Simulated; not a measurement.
# CH₅B (triplet): inputs that go wrong at distance B1–H4 along a hydrogen transfer = 1.110 Å

1 input is run for CH₅B (triplet) as typed; the log has to tell whether the result can be used and what must change.

The runs use an electronic-structure code, Gaussian basis; the settings change from run to run.

10 further runs of the same task are left out: 2 for a mislabelled method, 7 that didn't finish, 1 set aside as unsound or not needed.

## Step 1: The system

The geometry derives from fragments relaxed apart (PBE0/def2-TZVP) and kept rigid, so it is no stationary point. A hydrogen atom is moved between rigid fragments.

7 atoms, charge 0, spin multiplicity 3.

Atoms are counted from 1 here; the program's logs count them from 0.

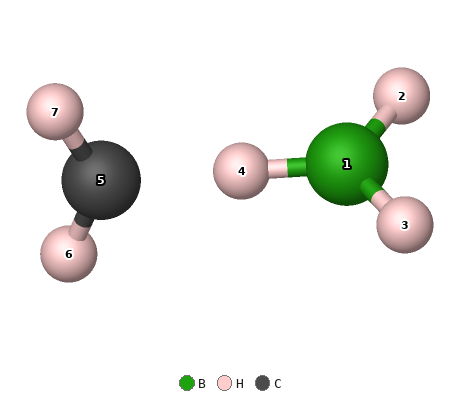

The geometry (boron green, hydrogen pink, carbon dark grey); atoms are numbered from 1 in the order of the file.

Coordinates:

```xyz
7

B    -1.3319    0.0000    0.0000
H    -1.9286    1.0336    0.0000
H    -1.9286   -1.0336    0.0000
H    -0.2219    0.0000    0.0000
C     1.2601    0.0000    0.0000
H     1.6746    0.0000    0.9962
H     1.6746    0.0000   -0.9962
```

## Step 2: Input 1

in.yaml reads:

```yaml
crystal:
  periodic: [false, false, false]
  atoms:
    - {symbol: B, position_ang: [-1.331889, 0.000000, 0.000000]}
    - {symbol: H, position_ang: [-1.928622, 1.033571, 0.000000]}
    - {symbol: H, position_ang: [-1.928622, -1.033571, 0.000000]}
    - {symbol: H, position_ang: [-0.221889, 0.000000, 0.000000]}
    - {symbol: C, position_ang: [1.260111, 0.000000, 0.000000]}
    - {symbol: H, position_ang: [1.674579, 0.000000, 0.996161]}
    - {symbol: H, position_ang: [1.674579, 0.000000, -0.996161]}
basis:
  gaussian: {orbitals: def2-mTZVP}
magnetization: {spin_polarized: false, initial_magnetization: 2}
correlation: {method: fic_mrcisd_q, electrons: outside_noble_gas, active_space: {window: {electrons: 40, orbitals: 30}}}
scf: {lower_state_search: off}
```

Started as:

```console
> dft run in.yaml --threads 1 --pin off --events-out ev --progress --plain --max-ram 2393MiB
```

What it wrote:

```text
Functional definition: HF
  name "HF"
  cite "Fock, Z. Phys. 61, 126 (1930) doi:10.1007/BF01340294"
  parent pbe
  exchange = exact_x
  correlation = 0
these checks for a lower state are left out or cut short: stability, starts, cluster_reference, orbital_swaps, neighbouring_geometries, increment
531 factors; integrals over basis functions are off by at most 1.2e-3 eV
mean field evaluation 1: about -1774.3893 eV, gradient 1.6e1 eV
mean field evaluation 2: about -1774.3868 eV, gradient 1.6e1 eV
mean field evaluation 4: about -1776.0016 eV, gradient 2.6e0 eV
mean field evaluation 8: about -1776.0582 eV, gradient 5.1e-4 eV
mean field -1776.05820634 eV, -65.2689352277 hartree, gradient 2.2e-6 eV, S^2 2.000000; 0 other end points of the search recorded, 0 dependent functions left out
reference -1776.05820634 eV, -65.2689352277 hartree; 9, 7 occupied and 44, 46 virtual orbitals, 531 factors
Error: 40 electrons in 30 orbitals form no window around the highest filled level of the reference
```

It took 0.24 s on 1 thread of Arm Neoverse V1, shared host.

**Diagnosis.** The run stopped with an error. The active window can't be built from these electrons and orbitals. Fix: choose counts that fit the spin, the electrons and the basis.

## Step 3: How the runs ended

| input | level | ended | cause | time |
| --- | --- | --- | --- | --- |
| 1 | MRCISD+Q(40,30)/def2-mTZVP | stopped by an error | the active window can't be built from these electrons and orbitals | 0.24 s |

1 stopped by an error.
